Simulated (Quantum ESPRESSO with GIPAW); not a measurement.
# CdHClO: ¹¹³Cd shift tensor and powder pattern

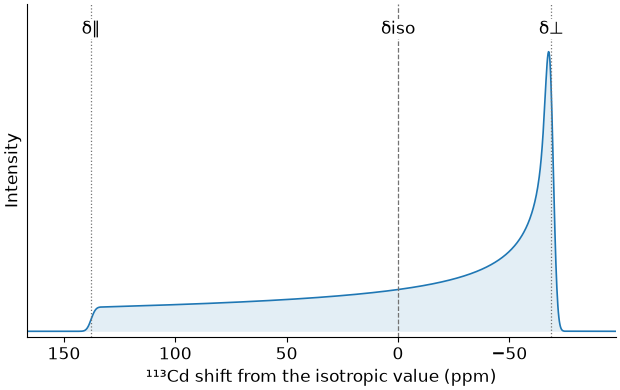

CdHClO, hexagonal, space group P6₃mc (No. 186). GIPAW with PBEsol, as programmed for Quantum ESPRESSO, gave the shielding tensors, after the atoms had been relaxed in the given cell. The plot shows what the Cd site would give in a powder that doesn't spin, from the shielding tensor alone; couplings to other nuclei are left out, and 3.8 ppm of broadening is added. No reference line is used, so all values count from the isotropic shift.

Each Cd atom has three O and three Cl at 2.27 to 2.70 Å. Two of the three principal shifts coincide, so the pattern has one high edge at δ⊥ = −68.9 ppm, where the field lies across the unique axis, and runs out at δ∥ = 137.8 ppm, where it lies along it. Far more crystallites have the axis across the field than along it, which is why the edge at δ⊥ is the high one. The span is 206.7 ppm. Fast spinning at the magic angle would gather all this into one line at zero, the mean of the three.

Unless a measurement is named, the values are calculated.

Measured cost of this study's runs, whether or not they are used above (PBEsol, CdHClO, 8 atoms, k-mesh 11×11×4, cutoff 55 Ry), all on 4 MPI ranks of Arm Neoverse V1, shared host:

| program | run | wall time |
| --- | --- | --- |
| Quantum ESPRESSO's pw.x | SCF | 4.4 min |
| Quantum ESPRESSO's gipaw.x | NMR shieldings | 26 min |

Each time is that of one step. Some steps read the files of earlier runs, which need not all be listed here.

[This study's Quantum ESPRESSO runs used a patched development version (8.0dev).]
